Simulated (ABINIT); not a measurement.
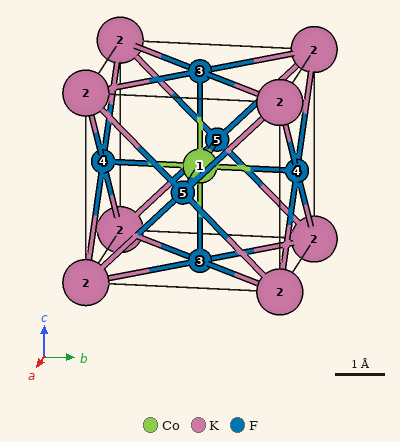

The structure (ball-and-stick view of the cell of the calculation, seen slightly off an axis; atoms are numbered from 1 in the order of the input). An atom can appear more than once, as a periodic image.

KCoF$_{3}$: hubbard response calculation (part 1 of 4)

- system: KCoF$_{3}$ (Pm-3m, 5 atoms in the cell)
- method: Kohn-Sham DFT of a periodic cell, PBEsol, DFT+U, unnamed-code PAW PBE default generated set, frozen core, spin-polarised (ABINIT 10.8.3)

The structure derives from an entry of the Crystallography Open Database.

**Input**
```
ndtset 3

pp_dirpath "./"
pseudos "Co.GGA_PBE-dft.xml, K.GGA_PBE-dft.xml, F.GGA_PBE-dft.xml"

acell 7.6192558314 7.6192558314 7.6192558314
rprim
     1.0000000000     0.0000000000     0.0000000000
     0.0000000000     1.0000000000     0.0000000000
     0.0000000000     0.0000000000     1.0000000000
ntypat 3
znucl 27 19 9
natom 5
typat 1 2 3 3 3
chkprim 0
chksymtnons 0
tolsym 1.0e-6
xred
            1/2            1/2            1/2
            0.0            0.0            0.0
            1/2            1/2            0.0
            1/2            0.0            1/2
            0.0            1/2            1/2

ecut 435.382180 eV
pawecutdg 32.0
pawxcdev 0
pawovlp 30
ecutsm 0.5

kptopt 2
ngkpt 4 4 4
nshiftk 1
shiftk 0.0 0.0 0.0

ixc -116133

nband 29
occopt 3
tsmear 0.00183747

nsppol 2
spinat
     0.0000000000     0.0000000000     2.0000000000
     0.0000000000     0.0000000000     0.0000000000
     0.0000000000     0.0000000000     0.0000000000
     0.0000000000     0.0000000000     0.0000000000
     0.0000000000     0.0000000000     0.0000000000
nsym 1

usepawu 1
lpawu 2 -1 -1
upawu 0.0 0.0 0.0 eV
jpawu 0.0 0.0 0.0 eV
dmatpuopt 3

nstep 120
tolvrs 1.0e-9

prteig 0
prtebands 0
prtden 0
prtwf 0

irdwfk 1
macro_uj 1
pawujat 1
pawujv1 -0.1 eV
pawujv2 0.05 eV
pawujv3 0.1 eV
```

**File gs.abi**
```
pp_dirpath "./"
pseudos "Co.GGA_PBE-dft.xml, K.GGA_PBE-dft.xml, F.GGA_PBE-dft.xml"

acell 7.6192558314 7.6192558314 7.6192558314
rprim
     1.0000000000     0.0000000000     0.0000000000
     0.0000000000     1.0000000000     0.0000000000
     0.0000000000     0.0000000000     1.0000000000
ntypat 3
znucl 27 19 9
natom 5
typat 1 2 3 3 3
chkprim 0
chksymtnons 0
tolsym 1.0e-6
xred
            1/2            1/2            1/2
            0.0            0.0            0.0
            1/2            1/2            0.0
            1/2            0.0            1/2
            0.0            1/2            1/2

ecut 435.382180 eV
pawecutdg 32.0
pawxcdev 0
pawovlp 30
ecutsm 0.5

kptopt 2
ngkpt 4 4 4
nshiftk 1
shiftk 0.0 0.0 0.0

ixc -116133

nband 29
occopt 3
tsmear 0.00183747

nsppol 2
spinat
     0.0000000000     0.0000000000     2.0000000000
     0.0000000000     0.0000000000     0.0000000000
     0.0000000000     0.0000000000     0.0000000000
     0.0000000000     0.0000000000     0.0000000000
     0.0000000000     0.0000000000     0.0000000000
nsym 1

usepawu 1
lpawu 2 -1 -1
upawu 0.0 0.0 0.0 eV
jpawu 0.0 0.0 0.0 eV
dmatpuopt 3

nstep 120
tolvrs 1.0e-9

prteig 0
prtebands 0
prtden 0
```

Hardware: 1 thread of Arm Neoverse V1, 112 GiB of memory available, shared host.

Run as:
```bash
abinit gs.abi > log 2>&1
ln -s gso_WFK runi_DS1_WFK
ln -s gso_WFK runi_DS2_WFK
ln -s gso_WFK runi_DS3_WFK
abinit run.abi > log 2>&1
lruj runo_DS1_LRUJ.nc runo_DS2_LRUJ.nc runo_DS3_LRUJ.nc > lruj.log 2>&1
```

**Output**
```
.Version 10.8.3 of ABINIT
 DATASET    1 : space group P1 (#  1); Bravais aP (primitive triclinic)
================================================================================
 Values of the parameters that define the memory need for DATASET  1.
     intxc =       0    ionmov =       0      iscf =      17    lmnmax =      31
     lnmax =       9     mgfft =      30  mpssoang =       4    mqgrid =    3001
     natom =       5  nloc_mem =       2    nspden =       2   nspinor =       1
    nsppol =       2      nsym =       1    n1xccc =       1    ntypat =       3
    occopt =       3   xclevel =       2
       mpw =        1360          nfft =       27000          nkpt =          36
 PAW method is used; the additional fine FFT grid is defined by:
   mgfftf=        40    nfftf =     64000
================================================================================
================================================================================

 DATASET    2 : space group P1 (#  1); Bravais aP (primitive triclinic)
================================================================================
 Values of the parameters that define the memory need for DATASET  2.
     intxc =       0    ionmov =       0      iscf =      17    lmnmax =      31
     lnmax =       9     mgfft =      30  mpssoang =       4    mqgrid =    3001
     natom =       5  nloc_mem =       2    nspden =       2   nspinor =       1
    nsppol =       2      nsym =       1    n1xccc =       1    ntypat =       3
    occopt =       3   xclevel =       2
       mpw =        1360          nfft =       27000          nkpt =          36
 PAW method is used; the additional fine FFT grid is defined by:
   mgfftf=        40    nfftf =     64000
================================================================================
================================================================================

 DATASET    3 : space group P1 (#  1); Bravais aP (primitive triclinic)
================================================================================
 Values of the parameters that define the memory need for DATASET  3.
     intxc =       0    ionmov =       0      iscf =      17    lmnmax =      31
     lnmax =       9     mgfft =      30  mpssoang =       4    mqgrid =    3001
     natom =       5  nloc_mem =       2    nspden =       2   nspinor =       1
    nsppol =       2      nsym =       1    n1xccc =       1    ntypat =       3
    occopt =       3   xclevel =       2
       mpw =        1360          nfft =       27000          nkpt =          36
 PAW method is used; the additional fine FFT grid is defined by:
   mgfftf=        40    nfftf =     64000
================================================================================
================================================================================

--------------------------------------------------------------------------------
------------- Echo of variables that govern the present computation ------------
--------------------------------------------------------------------------------
 -outvars: echo values of preprocessed input variables --------
            acell      7.6192558314E+00  7.6192558314E+00  7.6192558314E+00 Bohr
              amu      5.89332000E+01  3.90983000E+01  1.89984032E+01
         atvshift1      -0.00367   -0.00367   -0.00367   -0.00367   -0.00367
                        -0.00367   -0.00367   -0.00367   -0.00367   -0.00367
                         0.00000    0.00000    0.00000    0.00000    0.00000
                         0.00000    0.00000    0.00000    0.00000    0.00000
                         0.00000    0.00000    0.00000    0.00000    0.00000
                         0.00000    0.00000    0.00000    0.00000    0.00000
                         0.00000    0.00000    0.00000    0.00000    0.00000
                         0.00000    0.00000    0.00000    0.00000    0.00000
                         0.00000    0.00000    0.00000    0.00000    0.00000
                         0.00000    0.00000    0.00000    0.00000    0.00000
         atvshift2       0.00184    0.00184    0.00184    0.00184    0.00184
                         0.00184    0.00184    0.00184    0.00184    0.00184
                         0.00000    0.00000    0.00000    0.00000    0.00000
                         0.00000    0.00000    0.00000    0.00000    0.00000
                         0.00000    0.00000    0.00000    0.00000    0.00000
                         0.00000    0.00000    0.00000    0.00000    0.00000
                         0.00000    0.00000    0.00000    0.00000    0.00000
                         0.00000    0.00000    0.00000    0.00000    0.00000
                         0.00000    0.00000    0.00000    0.00000    0.00000
                         0.00000    0.00000    0.00000    0.00000    0.00000
         atvshift3       0.00367    0.00367    0.00367    0.00367    0.00367
                         0.00367    0.00367    0.00367    0.00367    0.00367
                         0.00000    0.00000    0.00000    0.00000    0.00000
                         0.00000    0.00000    0.00000    0.00000    0.00000
                         0.00000    0.00000    0.00000    0.00000    0.00000
                         0.00000    0.00000    0.00000    0.00000    0.00000
                         0.00000    0.00000    0.00000    0.00000    0.00000
                         0.00000    0.00000    0.00000    0.00000    0.00000
                         0.00000    0.00000    0.00000    0.00000    0.00000
                         0.00000    0.00000    0.00000    0.00000    0.00000
          chkprim           0
      chksymtnons           0
           diemix      4.50000000E-01
        dmatpuopt           3
             ecut      1.60000000E+01 Hartree
           ecutsm      5.00000000E-01 Hartree
           irdwfk           1
              ixc     -116133
           jdtset        1    2    3
           kptopt           2
         kptrlatt        4    0    0      0    4    0      0    0    4
          kptrlen      3.04770233E+01
            lpawu           2      -1      -1
         macro_uj        1
            natom           5
            nband          29
        natvshift        5
           ndtset           3
            ngfft          30      30      30
          ngfftdg          40      40      40
             nkpt          36
           nspden           2
           nsppol           2
            nstep         120
             nsym           1
           ntypat           3
           occopt           3
        pawecutdg      3.20000000E+01 Hartree
          pawovlp      3.0000000000E+01
           pawujv1    -3.6749322176E-03 Hartree
           pawujv2     1.8374661088E-03 Hartree
           pawujv3     3.6749322176E-03 Hartree
         pawxcdev           0
           prtden           0
        prtebands           0
           prteig           0
            prtwf           0
          spgroup           1
           spinat      0.0000000000E+00  0.0000000000E+00  2.0000000000E+00
                       0.0000000000E+00  0.0000000000E+00  0.0000000000E+00
                       0.0000000000E+00  0.0000000000E+00  0.0000000000E+00
                       0.0000000000E+00  0.0000000000E+00  0.0000000000E+00
                       0.0000000000E+00  0.0000000000E+00  0.0000000000E+00
           tolsym      1.00000000E-06
           tolvrs      1.00000000E-09
           tsmear      1.83747000E-03 Hartree
            typat      1  2  3  3  3
          usepawu           1
           useylm           1
           xangst      2.0159682736E+00  2.0159682736E+00  2.0159682736E+00
                       0.0000000000E+00  0.0000000000E+00  0.0000000000E+00
                       2.0159682736E+00  2.0159682736E+00  0.0000000000E+00
                       2.0159682736E+00  0.0000000000E+00  2.0159682736E+00
                       0.0000000000E+00  2.0159682736E+00  2.0159682736E+00
            xcart      3.8096279157E+00  3.8096279157E+00  3.8096279157E+00
                       0.0000000000E+00  0.0000000000E+00  0.0000000000E+00
                       3.8096279157E+00  3.8096279157E+00  0.0000000000E+00
                       3.8096279157E+00  0.0000000000E+00  3.8096279157E+00
                       0.0000000000E+00  3.8096279157E+00  3.8096279157E+00
             xred      5.0000000000E-01  5.0000000000E-01  5.0000000000E-01
                       0.0000000000E+00  0.0000000000E+00  0.0000000000E+00
                       5.0000000000E-01  5.0000000000E-01  0.0000000000E+00
                       5.0000000000E-01  0.0000000000E+00  5.0000000000E-01
                       0.0000000000E+00  5.0000000000E-01  5.0000000000E-01
            znucl       27.00000   19.00000    9.00000

================================================================================

 chkinp: Checking input parameters for consistency, jdtset=   1.

 chkinp: Checking input parameters for consistency, jdtset=   2.

 chkinp: Checking input parameters for consistency, jdtset=   3.

================================================================================
== DATASET  1 ==================================================================

--- !DatasetInfo
iteration_state: {dtset: 1, }
dimensions: {natom: 5, nkpt: 36, mband: 29, nsppol: 2, nspinor: 1, nspden: 2, mpw: 1360, }
cutoff_energies: {ecut:  16.0, pawecutdg:  32.0, }
electrons: {nelect:   4.70000000E+01, charge:   0.00000000E+00, occopt:   3.00000000E+00, tsmear:   1.83747000E-03, }
meta: {optdriver: 0, ionmov: 0, optcell: 0, iscf: 17, paral_kgb: 0, }
...

 Real(R)+Recip(G) space primitive vectors, cartesian coordinates (Bohr,Bohr^-1):
 R(1)=  7.6192558  0.0000000  0.0000000  G(1)=  0.1312464  0.0000000  0.0000000
 R(2)=  0.0000000  7.6192558  0.0000000  G(2)=  0.0000000  0.1312464  0.0000000
 R(3)=  0.0000000  0.0000000  7.6192558  G(3)=  0.0000000  0.0000000  0.1312464
 Unit cell volume ucvol=  4.4232111E+02 bohr^3
 Angles (23,13,12)=  9.00000000E+01  9.00000000E+01  9.00000000E+01 degrees

 Coarse grid specifications (used for wave-functions):

 getcut: wavevector=  0.0000  0.0000  0.0000  ngfft=  30  30  30
         ecut(hartree)=     16.000   => boxcut(ratio)=   2.18667

 Fine grid specifications (used for densities):

 getcut: wavevector=  0.0000  0.0000  0.0000  ngfft=  40  40  40
         ecut(hartree)=     32.000   => boxcut(ratio)=   2.06161

--- Pseudopotential description ------------------------------------------------
- pspini: atom type   1  psp file is ./Co.GGA_PBE-dft.xml
 Pseudopotential format is: paw10
 basis_size (lnmax)=  9 (lmn_size= 31), orbitals=   0   0   0   1   1   2   2   2   3
 Spheres core radius: rc_sph= 2.62860904
 Shapefunction is NUMERIC type: directly read from atomic data file
 Radius for shape functions =  2.62860904
 Compensation charge density is not taken into account in XC energy/potential

- pspini: atom type   2  psp file is ./K.GGA_PBE-dft.xml
 Pseudopotential format is: paw10
 basis_size (lnmax)=  7 (lmn_size= 19), orbitals=   0   0   0   1   1   2   2
 Spheres core radius: rc_sph= 2.63805767
 Shapefunction is NUMERIC type: directly read from atomic data file
 Radius for shape functions =  2.63805767
 Compensation charge density is not taken into account in XC energy/potential

- pspini: atom type   3  psp file is ./F.GGA_PBE-dft.xml
 Pseudopotential format is: paw10
 basis_size (lnmax)=  5 (lmn_size= 13), orbitals=   0   0   1   1   2
 Spheres core radius: rc_sph= 1.81224735
 Shapefunction is NUMERIC type: directly read from atomic data file
 Radius for shape functions =  1.81224735
 Compensation charge density is not taken into account in XC energy/potential

   2.78519574E+03                                ecore*ucvol(ha*bohr**3)
--------------------------------------------------------------------------------

-inwffil : will read wavefunctions from disk file runi_DS1_WFK

 ******************************************
 DFT+U Method used: FLL
 ******************************************

================================================================================

--- !BeginCycle
iteration_state: {dtset: 1, }
solver: {iscf: 17, nstep: 120, nline: 4, wfoptalg: 10, }
tolerances: {tolvrs: 1.00E-09, }
...

     iter   Etot(hartree)      deltaE(h)  residm     nres2   difmagsph maxmagsph
 ETOT  1  -247.89938226054    -2.479E+02 2.259E-04 1.504E-03 2.726E+00 2.726E+00
 ETOT  2  -247.89937757217     4.688E-06 1.291E-04 6.066E-04 1.918E-03 2.728E+00
 ETOT  3  -247.89937680026     7.719E-07 1.106E-04 7.462E-05 4.588E-04 2.727E+00
 ETOT  4  -247.89937657014     2.301E-07 7.289E-05 1.303E-05 1.701E-04 2.727E+00
 ETOT  5  -247.89937659182    -2.168E-08 9.233E-05 3.558E-06 4.702E-05 2.727E+00
 ETOT  6  -247.89937661210    -2.029E-08 6.611E-05 2.803E-07 3.226E-05 2.727E+00
 ETOT  7  -247.89937661571    -3.607E-09 8.729E-05 1.319E-07 2.452E-05 2.727E+00
 ETOT  8  -247.89937661690    -1.186E-09 6.221E-05 1.640E-08 1.485E-06 2.727E+00
 ETOT  9  -247.89937661734    -4.381E-10 8.099E-05 6.214E-09 2.337E-06 2.727E+00
 ETOT 10  -247.89937661740    -6.867E-11 5.750E-05 3.673E-10 1.240E-06 2.727E+00

 At SCF step   10       nres2   =  3.67E-10 < tolvrs=  1.00E-09 =>converged.

 Cartesian components of stress tensor (hartree/bohr^3)
  sigma(1 1)=  5.19112402E-06  sigma(3 2)= -2.43316631E-10
  sigma(2 2)=  5.19102713E-06  sigma(3 1)= -4.19472669E-12
  sigma(3 3)=  5.18719291E-06  sigma(2 1)= -1.38968736E-10

--- !ResultsGS
iteration_state: {dtset: 1, }
comment   : Summary of ground state results
lattice_vectors:
- [  7.6192558,   0.0000000,   0.0000000, ]
- [  0.0000000,   7.6192558,   0.0000000, ]
- [  0.0000000,   0.0000000,   7.6192558, ]
lattice_lengths: [   7.61926,    7.61926,    7.61926, ]
lattice_angles: [ 90.000,  90.000,  90.000, ] # degrees, (23, 13, 12)
lattice_volume:   4.4232111E+02
convergence: {deltae: -6.867E-11, res2:  3.673E-10, residm:  5.750E-05, diffor: null, }
etotal    :  -2.47899377E+02
entropy   :   0.00000000E+00
fermie    :   1.36136250E-01
cartesian_stress_tensor: # hartree/bohr^3
- [  5.19112402E-06,  -1.38968736E-10,  -4.19472669E-12, ]
- [ -1.38968736E-10,   5.19102713E-06,  -2.43316631E-10, ]
- [ -4.19472669E-12,  -2.43316631E-10,   5.18719291E-06, ]
pressure_GPa:  -1.5269E-01
xred      :
- [  5.0000E-01,   5.0000E-01,   5.0000E-01, Co]
- [  0.0000E+00,   0.0000E+00,   0.0000E+00,  K]
- [  5.0000E-01,   5.0000E-01,   0.0000E+00,  F]
- [  5.0000E-01,   0.0000E+00,   5.0000E-01,  F]
- [  0.0000E+00,   5.0000E-01,   5.0000E-01,  F]
cartesian_forces: # hartree/bohr
- [ -2.96113605E-06,  -3.56223564E-08,  -3.53230245E-08, ]
- [ -7.62152451E-08,   2.77544799E-08,   2.83523882E-08, ]
- [  2.52168680E-08,   3.20552951E-09,   2.29622908E-09, ]
- [  6.15393065E-08,   2.35640772E-09,   2.92227235E-09, ]
- [  2.95059512E-06,   2.30593929E-09,   1.75213483E-09, ]
force_length_stats: {min:   2.55232937E-08, max:   2.96156097E-06, mean:   1.21705170E-06, }
...

 Integrated electronic and magnetization densities in atomic spheres:
```

The ABINIT run behind this (5 atoms in its input) took 19 min (wall time) on one thread of Arm Neoverse V1. The machine was shared with other jobs, which can slow a run.
